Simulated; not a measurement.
# Cost against accuracy in the optics of HfS2 (model structure), part 2 of 2

How far do the settings move the optical read-outs of HfS2 (model structure)? The cell was made here by substitution or stacking, whether or not such a phase is known.

DFT, PBE, plane-wave PAW, default files, scalar-relativistic, independent-particle optical response without local fields.

So far. Step 4 (Spin-orbit coupling): The static polarisability hardly moves (4.485 to 4.485 Å), the least direct gap goes from 2.07 to 1.98 eV, the onset goes from 2.07 to 1.98 eV and the strongest peak goes from 2.57 to 2.61 eV, at 7.2 times the base run's time. Step 5 (Open boundary along the normal): The static polarisability stays at 4.49 Å, the least direct gap stays at 2.07 eV, the onset stays at 2.07 eV and the strongest peak stays at 2.57 eV, at 2.2 times the base run's time.

### 7. Coarser mesh, 9×9×1

A change of the response mesh tests the sum over the zone.

File input.yaml:

```yaml
crystal:
  lattice:
    - [3.6525492013, 3.0e-09, 0.0]
    - [-1.8262746032, 3.1632003954, 0.0]
    - [0.0, 0.0, 17.89]
  atoms:
    - { symbol: Hf, position: [0.0, 0.0, 0.5] }
    - { symbol: S, position: [0.3333333333, 0.6666666667, 0.4192190884] }
    - { symbol: S, position: [0.6666666667, 0.3333333333, 0.5807809116] }
kpoints:
  mp_grid: { grid: [8, 8, 1] }
scf:
  occupations: { method: fixed }
hamiltonian:
  xc: pbe
  pseudopotentials: { kind: paw }
output:
  optics:
    e_range: [0, 15]
    de: 0.05
    sigma: 0.1
    nscf_kmesh: { grid: [9, 9, 1] }
    bands: { spectra_wanted_up_to: 15 }
```

Started as:

```sh
dft run input.yaml --threads 4 --pin off --max-ram 8192MiB --backend cpu --events-out ev --progress --plain --runs-dir out
```

Numbers of over 12 decimals in the logs are rounded to 6 here.

The program printed:

```text
[...]
Crystal: 3 atoms, lattice volume = 206.696 Å³
Basis set: ecut = 420 eV, 3935 PW (Γ)
Bands: 23, of which v1, the nominal top of the filled ones, is band 19 counted from 1 (18 counted from 0)
[...]
k-points: 10 of 64
[...]
SCF 1 converged in 10 iterations: F = -17530.204068 eV  dr2 = 5.03e-13
[...]
SCF converged after 10 iterations
Free energy (F): -17530.204068 eV
[...]
Fermi energy:    -1.439906 eV
[...]
(head of the table of spectra)
# eps_inf(xx yy zz) = 4.150669 4.150669 2.826922
# eps_inf_bands = all
# eps_inf_summed_bands(xx yy zz) = 4.136418 4.136418 2.812169
# eps_inf_completed(xx yy zz) = 4.150669 4.150669 2.826922
# k_sum = mesh_cells
# eps2_relative_error = 0.0016
# eps_inf_relative_error = 0.0039
# f_sum_n_eff(xx yy zz) = 21.194657 21.194657 21.124045 of n_electrons = 38.000000
# f_sum_n_eff_momentum_only(xx yy zz) = 22.970855 22.970855 22.973185
# n_bands = 60
# n_bands_set_by = photon_energy
# valid_up_to_ev = 20.516967
# evaluated_top_ev = 84.450000
# all_electron_strengths = true
# band_completion = completed
# lanczos_steps = 7
# wanted_up_to_ev = 15.000000
# change_inside_cells = 0.0003 (estimated)
```

Wall time 18 s (4 threads of Intel Xeon Platinum 8488C (Sapphire Rapids), shared host); peak memory 0.95 GiB.

Read-outs, printed or worked out from the files:

* strongest absorbance peak: 2.569 eV
* peak absorbance: 20.70 %
* bands summed: 60
* spectra valid up to: 20.52 eV
* program's estimate of the k-sum error in Im epsilon: 0.16 %
* electrons in the f-sum: 21.19

The absorbance of the free sheet has structure finer than the step of the table below, so its rows give means over 1 eV, whole bins alone (the curve runs from 0 to 15 eV). Peaks (eV: height): base run 2.5: 20.6, 4.6: 7.10, 5.3: 18.4, 6.3: 18.4, 8.8: 12.0, 9.8: 11.6, 13.3: 9.44; coarser mesh, 9×9×1 2.5: 20.6, 4.6: 7.10, 5.3: 18.5, 6.3: 18.4, 8.8: 12.0, 9.8: 11.6, 13.3: 9.43.

The runs together. The absorbance of the free sheet by photon energy; means over each step:

| photon energy (eV) | base run (%) | coarser mesh, 9×9×1 (%) |
| --- | --- | --- |
| 1 | 0 | 0 |
| 2 | 3.92 | 3.92 |
| 3 | 9.96 | 9.96 |
| 4 | 3.50 | 3.50 |
| 5 | 9.05 | 9.05 |
| 6 | 15.2 | 15.2 |
| 7 | 13.3 | 13.3 |
| 8 | 9.41 | 9.41 |
| 9 | 9.91 | 9.91 |
| 10 | 9.84 | 9.84 |
| 11 | 6.32 | 6.32 |
| 12 | 7.10 | 7.09 |
| 13 | 7.43 | 7.43 |
| 14 | 6.64 | 6.64 |

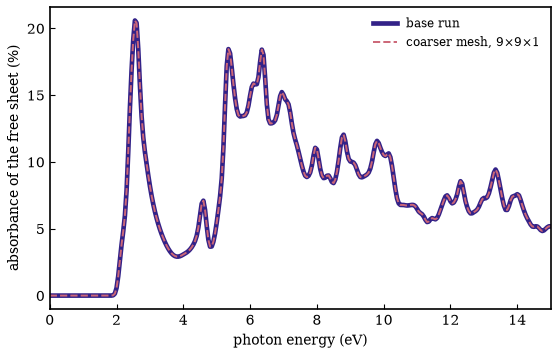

Absorbance of the free sheet, plotted against photon energy.

The static polarisability stays at 4.49 Å, the least direct gap stays at 2.07 eV, the onset stays at 2.07 eV and the strongest peak stays at 2.57 eV, in 68 % of the base run's time.

### 8. Functional LDA

Another local or semilocal functional on the same cell shows how much of the result is the choice of functional.

This step: DFT, LDA, plane-wave PAW, default files, scalar-relativistic, independent-particle optical response without local fields.

input.yaml: that of step 7 with these lines changed.

```diff
@@ -14,3 +14,3 @@
 hamiltonian:
-  xc: pbe
+  xc: lda
   pseudopotentials: { kind: paw }
@@ -21,3 +21,3 @@
     sigma: 0.1
-    nscf_kmesh: { grid: [9, 9, 1] }
+    nscf_kmesh: { grid: [15, 15, 1] }
     bands: { spectra_wanted_up_to: 15 }
```

The program printed:

```text
[...]
Crystal: 3 atoms, lattice volume = 206.696 Å³
Basis set: ecut = 420 eV, 3935 PW (Γ)
Bands: 23, of which v1, the nominal top of the filled ones, is band 19 counted from 1 (18 counted from 0)
[...]
k-points: 10 of 64
[...]
SCF 1 converged in 9 iterations: F = -17220.476269 eV  dr2 = 8.32e-12
[...]
SCF converged after 9 iterations
Free energy (F): -17220.476269 eV
[...]
Fermi energy:    -1.606610 eV
[...]
(head of the table of spectra)
# eps_inf(xx yy zz) = 4.481188 4.481188 2.899610
# eps_inf_bands = all
# eps_inf_summed_bands(xx yy zz) = 4.466857 4.466857 2.884764
# eps_inf_completed(xx yy zz) = 4.481188 4.481188 2.899610
# k_sum = mesh_cells
# eps2_relative_error = 0.0007
# eps_inf_relative_error = 0.0038
# f_sum_n_eff(xx yy zz) = 21.154845 21.154845 21.086016 of n_electrons = 38.000000
# f_sum_n_eff_momentum_only(xx yy zz) = 23.045404 23.045404 23.050719
# n_bands = 60
# n_bands_set_by = photon_energy
# valid_up_to_ev = 20.599465
# evaluated_top_ev = 84.500000
# all_electron_strengths = true
# band_completion = completed
# lanczos_steps = 7
# wanted_up_to_ev = 15.000000
# change_inside_cells = 0.0002 (estimated)
```

It took 27 s on 4 threads; peak memory 1.2 GiB; 84 s of CPU time.

Numbers from this step:

| Quantity | Value |
| --- | --- |
| static polarisability along x | 4.956 Å |
| onset (0.5 % absorbance, or the direct gap if higher) | 1.899 eV |
| strongest absorbance peak | 2.427 eV |
| peak absorbance | 20.97 % |
| least direct gap on the mesh | 1.899 eV |
| spectra valid up to | 20.60 eV |
| program's estimate of the k-sum error in Im epsilon | 0.07 % |
| electrons in the f-sum | 21.15 |

The absorbance of the free sheet has structure finer than the step of the table below, so its rows give means over 1 eV, whole bins alone (the curve runs from 0 to 15 eV). Peaks (eV: height): base run 2.5: 20.6, 4.6: 7.10, 5.3: 18.4, 6.3: 18.4, 8.8: 12.0, 9.8: 11.6, 13.3: 9.44; functional LDA 2.5: 20.8, 4.5: 7.42, 5.2: 16.5, 6.2: 18.0, 6.8: 15.5, 8.7: 11.7, 13.3: 8.79.

The runs together. The absorbance of the free sheet by photon energy; means over each step:

```
photon energy (eV)  base run (%)  functional LDA (%)
                 1             0                   0
                 2          3.92                7.08
                 3          9.96                7.63
                 4          3.50                4.07
                 5          9.05                10.1
                 6          15.2                15.0
                 7          13.3                13.1
                 8          9.41                9.50
                 9          9.91                9.77
                10          9.84                9.18
                11          6.32                6.19
                12          7.10                6.92
                13          7.43                7.44
                14          6.64                6.23
```

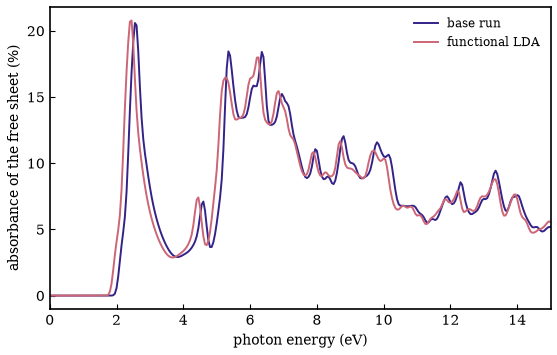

Absorbance of the free sheet against photon energy.

The static polarisability goes from 4.49 to 4.96 Å, the least direct gap goes from 2.07 to 1.90 eV, the onset goes from 2.07 to 1.90 eV and the strongest peak goes from 2.57 to 2.43 eV, at about the same cost.

### 9. Runs side by side

Missteps, static runs and runs along another axis are left out of this table.

Times are for 4 threads of Intel Xeon Platinum 8488C (Sapphire Rapids), shared host. The runs compared:

| no. | run | static polarisability along x (Å) | onset (0.5 % absorbance, or the direct gap if higher) (eV) | strongest absorbance peak (eV) | time | memory (GiB) |
| --- | --- | --- | --- | --- | --- | --- |
| 1 | spectrum | 4.485 | 2.072 | 2.570 | 26 s | 1.1 |
| 2 | spin-orbit coupling | 4.485 | 1.981 | 2.613 | 3.1 min | 2.1 |
| 3 | open boundary along the normal | 4.485 | 2.072 | 2.570 | 57 s | 1.6 |
| 4 | coarser mesh, 9×9×1 | 4.485 | 2.072 | 2.569 | 18 s | 0.95 |
| 5 | functional LDA | 4.956 | 1.899 | 2.427 | 27 s | 1.2 |

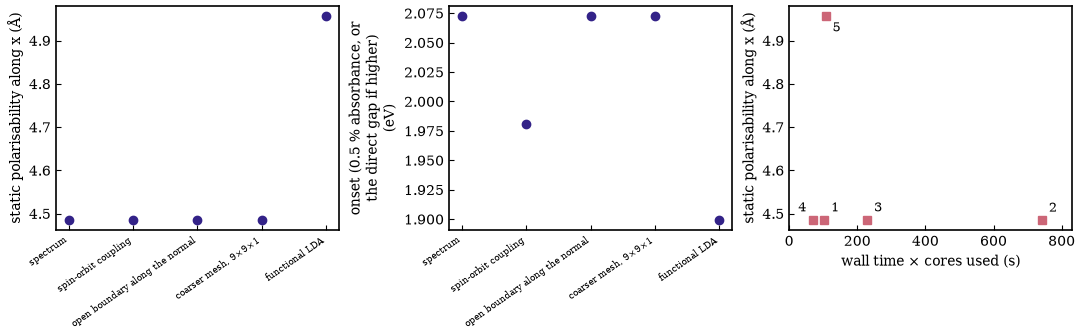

The series as plots; the last panel sets the first result against cost, with the runs numbered as in the table.

### 10. Results

```yaml
static_polarisability_along_x: 4.49 Å
onset_0p5_absorbance_or_the_direct_gap_if_higher: 2.07 eV
strongest_absorbance_peak: 2.57 eV
peak_absorbance: 20.7 %
```

In words: The static polarisability, missteps apart, moves most in “functional LDA” (+10 %). It changes by under 1 % in “spin-orbit coupling”, “open boundary along the normal” and “coarser mesh, 9×9×1”. Lines 0.1 eV wide carry a tail of absorption under the direct gap, past the threshold already at 1.99 eV. Across the runs of step 9 the static polarisability along x runs from 4.48 Å (spin-orbit coupling) to 4.96 Å (functional LDA), while the wall time spans a factor of 11. Excitons and phonon-assisted transitions are missing, and so are local fields; PBE gaps are as a rule too small, which pulls the onset down and the polarisability up. In the base run ε includes the program's bounded estimate of what the bands above those summed add. Spin-orbit coupling is left out of the base run although heavy atoms are present. In the base run the cell is 17.9 Å high, and the in-plane polarisability is (ε − 1) times that height over 4π; a run in another cell uses its own height.

[Logs are printed without paths, hosts, clocks, repeated set-up lines and the standing remarks that a program may print on its own settings, such as how far it seeks lower states.]

[Hosts, paths, dates, database ids (printed as entryN), source tags and the programs' standing remarks are cut or masked in the printed files.]
